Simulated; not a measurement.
**What other settings do to the phonons of YN (P6_3/mmc)**

Wanted: the effect of changed and faulty phonon settings on YN (P6_3/mmc).

Main program and level: unnamed code; DFT PBEsol, scalar-relativistic, plane waves, PseudoDojo norm-conserving pseudopotentials.

## (1) The starting structure

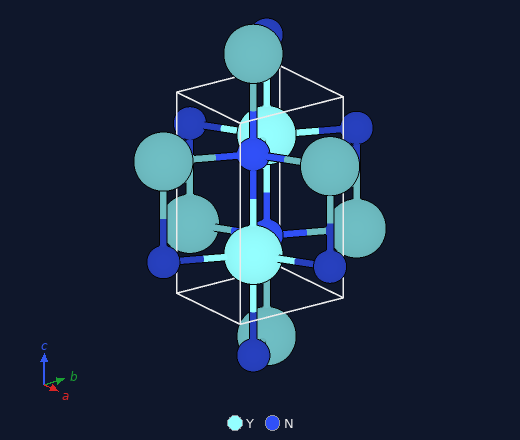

Start, viewed slightly off an axis; yttrium teal, nitrogen blue. Some periodic images of atoms are drawn too.

Coordinates:

```
Y N
1.0
     3.98961    0.00000    0.00000
    -1.99481    3.45511    0.00000
     0.00000    0.00000    4.86537
Y N
2 2
Direct
  0.33333 0.66667 0.75000
  0.66667 0.33333 0.25000
  0.33333 0.66667 0.25000
  0.66667 0.33333 0.75000
```

## (2) Modes at Γ

The cell comes from relaxations at this level that are not shown. The zone centre is the only wavevector solved here; it holds the modes that light can see, as far as symmetry allows. No field response is asked.

Input file input.yaml:

```yaml
crystal:
  lattice:
    - [3.9896128847, 0.0, 0.0]
    - [-1.9948064423, 3.4551061094, 0.0]
    - [0.0, 0.0, 4.8653687482]
  atoms:
    - { symbol: "Y", position: [0.3333333333, 0.6666666667, 0.75] }
    - { symbol: "Y", position: [0.6666666667, 0.3333333333, 0.25] }
    - { symbol: "N", position: [0.3333333333, 0.6666666667, 0.25] }
    - { symbol: "N", position: [0.6666666667, 0.3333333333, 0.75] }
kpoints:
  mp_grid: { grid: [6, 6, 6] }
hamiltonian:
  xc: pbesol
  pseudopotentials: { kind: nc, accuracy: standard }
scf:
  occupations: { method: fixed }
output:
  eigenvalues: true
phonons:
  method: dfpt
```

Launch:

```console
$ dft run input.yaml --threads 4 --pin off --max-ram 7168MiB --backend cpu --events-out ev --progress --plain --runs-dir out
```

Numbers of over 12 decimals in the logs are rounded to 6 here.

The program printed:

```text
zone centre: on kpoints.mp_grid the ground state, and the responses unless they are solved on pairs of k-points, stand on 52 of the mesh's 216 k-points, reduced under 4 symmetry operations, with k and −k counted as one. Each operation leaves every solved displacement unchanged or reverses it
Engine: dft, aarch64-unknown-linux-gnu
Pseudopotentials: kind: nc
Pseudopotential: Y, nc, valence charge 11, recommended cutoff 979.609905 eV (normal), Y.nc.paw (PseudoDojo's, or run here from an input of PseudoDojo's; its table is named by hamiltonian.pseudopotentials.accuracy)
Pseudopotential: N, nc, valence charge 5, recommended cutoff 1142.878222 eV (normal), N.nc.paw (PseudoDojo's, or run here from an input of PseudoDojo's; its table is named by hamiltonian.pseudopotentials.accuracy)
Functional definition: PBEsol
  exchange = pbesol_x
  correlation = pbesol_c
Crystal: 4 atoms, lattice volume = 67.067 Å³
Basis set: ecut = 1142.878222 eV, 5823 PW (Γ), exchange–correlation on 90×90×108 points (8 copies of the dense FFT grid, shifted against one another)
Bands: 20, of which v1, the nominal top of the filled ones, is band 16 counted from 1 (15 counted from 0)
Symmetry: 24 space group operations
k-points: 52 of 216 (irreducible under 4 space group operations, time reversal used)
Non-local potential: Y, projectors of the file, l = 0: 2, l = 1: 2, l = 2: 2
Non-local potential: N, projectors of the file, l = 0: 2, l = 1: 2
Initial density: superposition of atomic densities (chi_scale 0.1, normalization cell, long waves kept (reshape's long-wave potential 0.00 eV rms))
Initial wavefunctions: pseudopotential atomic-orbital guess
Functional: x = pbesol(κ = 0.804, μ = 0.123457), c = pbesol(β = 0.046)
SCF iter   1: F=—  HF=-2789.930674 eV  |F-HF|=—  |Δ(HF+E_count)|=         —  Δρ=5.95e-2  dr2=4.07e0  ethr=3.10e-3  ⟨swp⟩=4.7  Hψ=4352  notcnv=0  defer=81
preconditioner: auto → Resta (q_TF=auto, 2.412 Å⁻¹)  ε∞=3.3  [insulator: Δε(μ)=1.656 eV  Ē_g=15.750 eV  n_scr=20 (ndim 8)  ℏωp=24.0 eV  f_vac=0.000  ε∞_Penn≈3.3]
SCF iter   2: F=—  HF=-2789.088819 eV  |F-HF|=—  |Δ(HF+E_count)|=   8.42e-1  Δρ=3.60e-2  dr2=6.98e-1  ethr=3.10e-3  ⟨swp⟩=2.9  Hψ=2075  notcnv=0  defer=97
SCF iter   3: F=—  HF=-2788.955856 eV  |F-HF|=—  |Δ(HF+E_count)|=   1.33e-1  Δρ=1.48e-2  dr2=2.57e-1  ethr=2.18e-3  ⟨swp⟩=2.4  Hψ=1469  notcnv=0  defer=99
SCF iter   4: F=—  HF=-2788.896138 eV  |F-HF|=—  |Δ(HF+E_count)|=   5.97e-2  Δρ=2.47e-3  dr2=2.98e-3  ethr=8.05e-4  ⟨swp⟩=3.3  Hψ=1655  notcnv=0  defer=101
SCF iter   5: F=—  HF=-2788.897510 eV  |F-HF|=—  |Δ(HF+E_count)|=   1.37e-3  Δρ=4.26e-4  dr2=8.93e-5  ethr=9.32e-6  ⟨swp⟩=2.7  Hψ=2063  notcnv=0  defer=101
SCF iter   6: F=—  HF=-2788.897579 eV  |F-HF|=—  |Δ(HF+E_count)|=   6.92e-5  Δρ=5.98e-5  dr2=1.96e-6  ethr=2.79e-7  ⟨swp⟩=2.4  Hψ=1574  notcnv=0  defer=101
SCF iter   7: F=—  HF=-2788.897591 eV  |F-HF|=—  |Δ(HF+E_count)|=   1.18e-5  Δρ=9.88e-6  dr2=3.35e-8  ethr=6.12e-9  ⟨swp⟩=2.8  Hψ=1813  notcnv=0  defer=93
SCF iter   8: F=—  HF=-2788.897591 eV  |F-HF|=—  |Δ(HF+E_count)|=   7.34e-8  Δρ=1.01e-6  dr2=5.94e-10  ethr=1.05e-10  ⟨swp⟩=2.8  Hψ=1927  notcnv=0  defer=93
SCF iter   9: F=-2788.897591 eV  HF=-2788.897591 eV  |F-HF|=9.09e-12  |Δ(HF+E_count)|=  2.92e-10  Δρ=1.68e-7  dr2=1.77e-11  ethr=1.00e-12  ⟨swp⟩=13.6  Hψ=7721  notcnv=0
SCF 1 converged in 9 iterations: F = -2788.897591 eV  dr2 = 1.77e-11
DFPT response loops at Γ: preconditioner auto → Resta (q_TF=auto, 2.412 Å⁻¹)  ε∞=9.9 (no band partly filled); β = 1.00, the filter's whole step (`scf.mixing.beta` (0.50) is not read by the response loops at its default; to damp them type it under 1.00, their step now; it binds the ground state too); Broyden in place of MSR1
SCF converged after 9 iterations
Free energy (F): -2788.897591 eV
Harris-Foulkes:  -2788.897591 eV  (|F-HF|=9.09e-12)
Internal energy: -2788.897591 eV  (E = F + TS)
E sigma→0 (E₀):  -2788.897591 eV
Fermi energy:    10.069927 eV
--- Per-component energies (eV) ---
  E_band       = -159.184604
  E_kinetic    = 1010.243733
  E_local      = -1725.807583  (includes V_loc(G=0)·N_el)
  E_nonlocal   = 179.582930
  E_hartree    = 473.328533
  E_xc         = -597.850089
  E_vxc        = -569.860670  (∫ρ·V_xc dr)
  E_ewald      = -2128.395114
  E_smearing   = -0.000000  (= −TS)
  E_closure    = -0.000000  (closes the sum)
  Σ components = -2788.897591   (vs F -2788.897591, Δ=0.00e0)
--- Band table (eV; the first three rows and the last of 52) ---
  k-point 0: bands = [... 12 lower, 8.0322, 8.0322, 8.8256, 10.0699, 11.9477, 13.0884, 13.0884, 15.2708]
  k-point 1: bands = [... 12 lower, 7.9517, 7.9517, 8.4620, 9.2599, 12.1900, 13.4757, 13.4757, 15.7661]
  k-point 2: bands = [... 12 lower, 7.7797, 7.7797, 7.7911, 8.0855, 12.7096, 14.4792, 14.4792, 14.5411]
  k-point 51: bands = [... 12 lower, 8.1522, 8.1522, 8.7651, 8.7651, 12.9622, 12.9622, 15.2511, 15.2511]
--- Phonons (Γ-DFPT): 4 representative perturbations + reference, on 52 of 216 k-points (Σ response iterations 13) ---
  k mesh reduced under 4 symmetry operations, with k and −k counted as one. Each operation leaves every solved displacement unchanged or reverses it
  ASR residual: 1.672e-4 → 0.000e0 eV/Å²; symmetrization residual: 1.485e-6 eV/Å²
  ASR residual per site (eV/Å²): 1.67e-4 1.67e-4 1.04e-4 1.04e-4
  Γ frequencies (cm⁻¹): 0.00 0.00 0.00 117.55 186.53 186.53 236.70 395.74 435.77 435.77 438.46 438.46
  non-analytic LO–TO correction: not included (Born effective charges unavailable; polar crystals: no LO–TO splitting at Γ)
```

The job ended after 53 s (4 threads of Arm Neoverse N1, shared host; peak memory 1.2 GiB; 3.4 min of CPU time).

This step gave:

| Property | Result |
| --- | --- |
| gap on the k-mesh | 0.6128 eV |
| volume per atom | 16.77 Å³ |
| sum-rule residual before enforcement | 1.67e-4 eV/Å² |
| point group | 6/mmm |
| highest optical mode at the zone centre (no LO-TO term) | 438.5 cm⁻¹ |
| lowest optical zone-centre mode | 117.5 cm⁻¹ |

Without the LO-TO term. Patterns of degenerate modes are one choice out of their space. The modes at Γ (shares of kinetic energy by element, %):

```tsv
mode	frequency (cm⁻¹)	symmetry	Y %	N %
1	0.0	acoustic	86	14
2	0.0	acoustic	86	14
3	0.0	acoustic	86	14
4	117.5	A2u	14	86
5	186.5	E2g	94	6
6	186.5	E2g	94	6
7	236.7	B1g	94	6
8	395.7	B1g	6	94
9	435.8	E1u	14	86
10	435.8	E1u	14	86
11	438.5	E2g	6	94
12	438.5	E2g	6	94
```

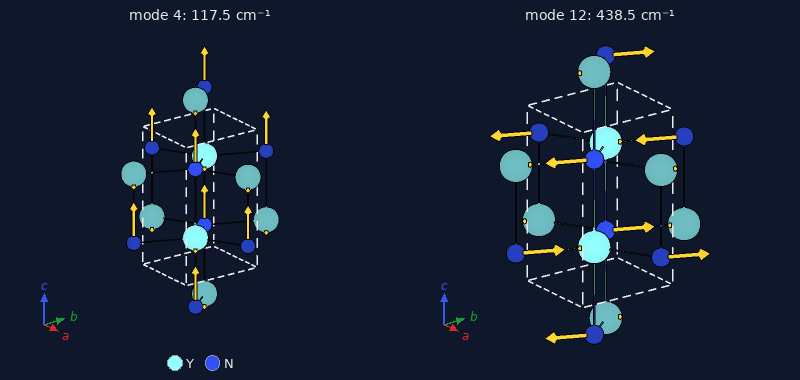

Displacement patterns of modes 4 and 12 at Γ; arrows are exaggerated. Some periodic images of atoms are drawn too.

Before it was imposed, the acoustic sum rule was missed by 1.7e-4 eV/Å². Small misses are needed for a sound result but don't prove that mesh and cutoff are converged. The lowest optical mode is real, 118 cm⁻¹.

## (3) Test: Raman by displacements

The change under test: Raman by displacements. Against the base run the input also has a cap on SCF iterations.

Edit input.yaml of step 2 so:

```diff
@@ -17,2 +17,3 @@
   occupations: { method: fixed }
+  max_iter: 70
 output:
@@ -20,2 +21,6 @@
 phonons:
-  method: dfpt
+  method: fd
+  dielectric: true
+  rigid_motions: translations
+  supercell: [1, 1, 1]
+  raman: true
```

The program printed:

```text
Error: invalid value for `phonons.raman`: set with method: fd — Raman tensors are formed of the response to a field inside a basis, which finite displacements do not solve; remove raman or use method: dfpt
```

It took 0.02 s on 4 threads; peak memory 0.07 GiB.

The program refused the input before any cycle.

The program's message: “Error: invalid value for `phonons.raman`: set with method: fd — Raman tensors are formed of the response to a field inside a basis, which finite displacements do not solve; remove raman or use method: …”

The fault put into the input: Raman tensors asked of finite displacements.

## (4) Test: listed wavevectors

The change under test: listed wavevectors. Wavevectors can be solved one by one, with no interpolation.

Edit input.yaml of step 3 so:

```diff
@@ -17,3 +17,2 @@
   occupations: { method: fixed }
-  max_iter: 70
 output:
@@ -21,6 +20,3 @@
 phonons:
-  method: fd
-  dielectric: true
-  rigid_motions: translations
-  supercell: [1, 1, 1]
-  raman: true
+  method: dfpt
+  qpoints: [[0.5, 0, 0], [0.5, 0.5, 0], [0.25, 0, 0]]
```

The program printed:

```text
Warning: the 6x6x6 k mesh does not hold 1 of the 3 requested q, among them q = (0.25, 0, 0) of phonons.qpoints (the mesh's divisions times q: (1.5, 0, 0)), which it misses. Where each spin channel of the converged state fills one whole number of bands, its own, at every k and k + q (a gapped crystal under scf.occupations.method: fixed, without spin polarisation, is such a state), the run solves such a q all the same, [...]
[...]
Crystal: 4 atoms, lattice volume = 67.067 Å³
Basis set: ecut = 1142.878222 eV (smoothed over ±3.0 %; plane waves to 1189.1 eV, density to 4756.2 eV), 6303 PW (Γ), exchange–correlation on 90×90×120 points (8 copies of the dense FFT grid, shifted against one another)
Bands: 20, of which v1, the nominal top of the filled ones, is band 16 counted from 1 (15 counted from 0)
Symmetry: 24 space group operations
k-points: 28 of 216
[...]
SCF iter   1: F=—  HF=-2789.931493 eV  |F-HF|=—  |Δ(HF+E_count)|=         —  Δρ=5.94e-2  dr2=4.07e0  ethr=3.10e-3  ⟨swp⟩=4.6  Hψ=2384  notcnv=0  defer=43
[...]
SCF iter  10: F=-2788.897583 eV  HF=-2788.897583 eV  |F-HF|=4.55e-13  |Δ(HF+E_count)|=  1.64e-11  Δρ=2.30e-8  dr2=3.09e-13  ethr=1.00e-12  ⟨swp⟩=11.2  Hψ=3550  notcnv=0
SCF 1 converged in 10 iterations: F = -2788.897583 eV  dr2 = 3.09e-13
NSCF: frozen V_eff on 28 k-points
[...]
DFPT response loops at q = (0, 0, 0) (fractional): preconditioner auto → Resta (q_TF=auto, 2.412 Å⁻¹)  ε∞=9.9 (no band partly filled); β = 1.00, the filter's whole step (`scf.mixing.beta` (0.50) is not read by the response loops at its default; to damp them type it under 1.00, their step now; it binds the ground state too); Broyden in place of MSR1
[...]
phonons.qpoints, q = [0.25, 0, 0]: solved on the whole k mesh, with every displacement of the atoms that it solves, because it does not carry the k mesh onto itself
[...]
SCF converged after 10 iterations
Free energy (F): -2788.897583 eV
[...]
Internal energy: -2788.897583 eV  (E = F + TS)
E sigma→0 (E₀):  -2788.897583 eV
Fermi energy:    10.069930 eV
[...]
--- Band table (eV; the first three rows and the last of 28) ---
  k-point 0: bands = [... 12 lower, 8.0322, 8.0322, 8.8256, 10.0699, 11.9477, 13.0884, 13.0884, 15.2708]
  k-point 1: bands = [... 12 lower, 7.9517, 7.9517, 8.4620, 9.2599, 12.1900, 13.4757, 13.4757, 15.7661]
  k-point 2: bands = [... 12 lower, 7.7797, 7.7797, 7.7911, 8.0855, 12.7096, 14.4792, 14.4792, 14.5411]
  k-point 27: bands = [... 12 lower, 8.3671, 8.3671, 8.6700, 8.6700, 12.3680, 12.3680, 15.0621, 15.0621]
--- Phonons (DFPT): 2 translations of the crystal for the acoustic sum rule + reference (Σ response iterations 4, closed at dr2 ≤ 3.9e-15 eV/Å²) ---
  ASR residual per site (eV/Å²): 1.29e-5 1.29e-5 1.11e-5 1.11e-5
  list q = 0 in phonons.qpoints for the zone centre's modes and force constants
--- Phonons (arbitrary-q DFPT): 3 explicit q-points ---
  q = [0.5, 0, 0] (4 solved perturbations in 264 linear systems a pass and spin channel, the states on 80 of 216 k-point pairs; hermiticity 6.28e-8, symmetrization 4.71e-14, the responses' own estimated error 3.4e-5 eV/Å²): 66.91 152.29 203.28 219.02 221.84 245.26 307.39 351.32 367.44 422.54 530.86 536.01
[...]
q = [0.25, 0, 0] (6 solved perturbations on 216 of 216 k-point pairs, because it does not carry the k mesh onto itself; hermiticity 1.24e-7, symmetrization 6.45e-8, the responses' own estimated error 3.8e-5 eV/Å²): 44.26 95.48 138.56 202.15 222.86 224.87 228.78 380.16 403.57 433.05 478.43 587.50
  sum rule: each row above includes the acoustic sum rule's correction from the zone centre's row sums; it moved no ω² by more than (0.46 cm⁻¹)²
```

Run time: 7.3 min. Hardware: 4 threads; peak memory 2.6 GiB; 29 min of CPU time.

Numbers from this step:

```
sum-rule residual before enforcement : 1.29e-5 eV/Å²
```

Frequencies (cm⁻¹) solved at each listed wavevector; negative means imaginary. Points related by symmetry give equal rows. Frequencies by wavevector, by row:

```tsv
q in reciprocal lattice units	mode 1	mode 2	mode 3	mode 4	mode 10	mode 11	mode 12
0.5 0 0	66.9	152.3	203.3	219	422.5	530.9	536
0.5 0.5 0	66.9	152.3	203.3	219	422.5	530.9	536
0.25 0 0	44.3	95.5	138.6	202.2	433.1	478.4	587.5
```

Solved one by one, the lowest modes are 66.9 cm⁻¹ at q = (0.5, 0, 0), 66.9 cm⁻¹ at q = (0.5, 0.5, 0) and 44.3 cm⁻¹ at q = (0.25, 0, 0).

[end of part 1 of 2]

[Logs are printed without paths, hosts, clocks, repeated set-up lines and the standing remarks that a program may print on its own settings, such as how far it seeks lower states.]

[Hosts, paths, dates, database ids (printed as entryN), source tags and the programs' standing remarks are cut or masked in the printed files.]
